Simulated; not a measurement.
# Geometry relaxation, with input and output: Ti₁₆I (part 1 of 6)

Ti₁₆I (slab, 17 atoms in the cell), computed with DFT PBE, scalar-relativistic, plane waves, PAW, spin-polarised.

The structure derives from an entry of the Crystallography Open Database. The input holds or restrains some coordinates. Forces given for the steps count only the free coordinates. It belongs to a series of runs on one base structure; here: I at a top Ti site, atoms relaxed. Figures and captions count atoms from 1; the log counts them from 0 in places.

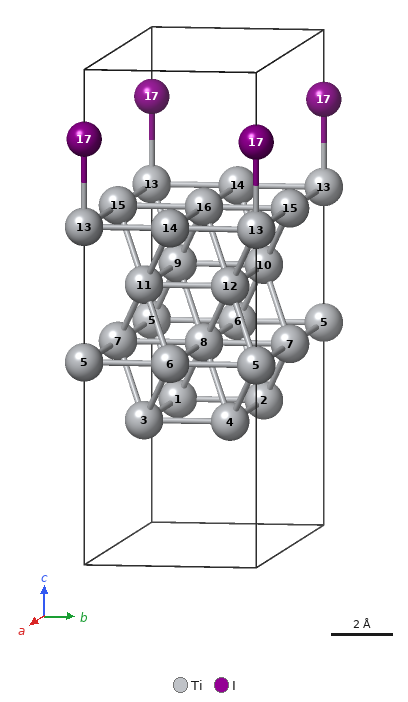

Figure 1. The structure as given in the input (ball-and-stick view of the cell of the calculation, with the vacuum cut short, seen slightly off an axis; atoms are numbered from 1 in the order of the input). An atom can appear more than once, as a periodic image.

Results in brief:

- outcome: converged under the restraints of the input
- electrons treated: 209
- free energy: −47501.3941 eV
- work function, top face: 4.72 eV
- work function, bottom face: 4.16 eV
- Fermi energy: 2.188 eV
- gap on the k-point mesh: none (metallic)
- net moment of the cell: −2.75 μB
- integrated absolute moment: 7.53 μB
- final volume: 821.44 Å³
- work function (upper face): 4.72 eV
- largest force (length of the vector) at the end, held atoms and coordinates included: 0.718 eV/Å
- hardware: 4 threads of Intel Xeon (Sapphire Rapids), 32 GiB of memory available, shared host
- wall time: 30 min (CPU time 2 h)
- peak memory: 4.9 GiB

Input:
```yaml
crystal:
  lattice:
    - [5.68459076, 0.0, 0.0]
    - [-1.89486358, 5.35948356, 0.0]
    - [0.0, 0.0, 26.9621733147]
  atoms:
    - { symbol: Ti, position: [0.25, 0.25, 0.3152564855] }
    - { symbol: Ti, position: [0.25, 0.75, 0.3152564855] }
    - { symbol: Ti, position: [0.75, 0.25, 0.3152564855] }
    - { symbol: Ti, position: [0.75, 0.75, 0.3152564855] }
    - { symbol: Ti, position: [0.0, 0.0, 0.4013298333] }
    - { symbol: Ti, position: [0.0, 0.5, 0.4013298333] }
    - { symbol: Ti, position: [0.5, 0.0, 0.4013298333] }
    - { symbol: Ti, position: [0.5, 0.5, 0.4013298333] }
    - { symbol: Ti, position: [0.25, 0.25, 0.4874031718] }
    - { symbol: Ti, position: [0.25, 0.75, 0.4874031718] }
    - { symbol: Ti, position: [0.75, 0.25, 0.4874031718] }
    - { symbol: Ti, position: [0.75, 0.75, 0.4874031718] }
    - { symbol: Ti, position: [0.0, 0.0, 0.5734765196] }
    - { symbol: Ti, position: [0.0, 0.5, 0.5734765196] }
    - { symbol: Ti, position: [0.5, 0.0, 0.5734765196] }
    - { symbol: Ti, position: [0.5, 0.5, 0.5734765196] }
    - { symbol: I, position: [0.0, 0.0, 0.6847435145], spin: 1.0 }
basis:
  ecutwfc: 420.0
  fft_grid_basis: typed
kpoints:
  mp_grid: { grid: [5, 5, 1] }
hamiltonian:
  xc: pbe
  pseudopotentials: { kind: paw }
scf:
  occupations: { method: gaussian, width: 0.1 }
output:
  forces: true
  eigenvalues: true
  populations: true
efield:
  axis: 3
  dipole_correction: true
  ramp_width: 0.04
magnetization:
  spin_polarized: true
relax:
  adjacent_minimum: "off"
  f_tol: 0.04
  max_steps: 40
  constraints: [{ sites: [0, 1, 2, 3, 4, 5, 6, 7] }]
```

Launch command:
```bash
dft run input.yaml --threads 4 --pin off --max-ram 8847MiB --backend cpu --events-out ev --progress --plain --runs-dir out
```

Log:
```
Engine: dft, x86_64-unknown-linux-gnu
Pseudopotentials: kind: paw
Pseudopotential: Ti, paw, valence charge 12, recommended cutoff 420 eV (normal), Ti.paw
Pseudopotential: I, paw, valence charge 17, recommended cutoff 420 eV (normal), I.paw
Functional definition: PBE
  parameter kappa = 0.804
  parameter beta = 0.06672455060314922
  exchange = pbe_x(kappa = kappa, mu = beta*pi^2/3)
  correlation = pbe_c(beta = beta)
Crystal: 17 atoms, lattice volume = 821.442 Å³
Basis set: ecut = 420 eV, 16071 PW (Γ), exchange–correlation on 80×80×384 points (8 copies of the dense FFT grid, shifted against one another)
Bands: 126, of which v1, the nominal top of the filled ones, is band 105 counted from 1 (104 counted from 0)
Symmetry: 4 space group operations
k-points: 9 of 25
Non-local potential: Ti, projectors of the file, l = 0: 3, l = 1: 2, l = 2: 3, l = 3: 1
Non-local potential: I, projectors of the file, l = 0: 2, l = 1: 2, l = 2: 2, l = 3: 2
PAW form: soft (Blöchl's): semilocal exchange-correlation on the pseudo side does not see the compensation charge
PAW one-centre angular grid: Ti, 590 points (default); XC on 64 Gauss nodes
PAW one-centre angular grid: I, 590 points (default); XC on 64 Gauss nodes
Initial density: superposition of atomic densities (neutral atoms: chi_scale 0, normalization atom)
Starting moments: Σ|m| = 1 μB on 1 of 17 sites
Initial wavefunctions: pseudopotential atomic-orbital guess
Functional: x = pbe(κ = 0.804, μ = 0.2195149727645171), c = pbe(β = 0.06672455060314922)
```
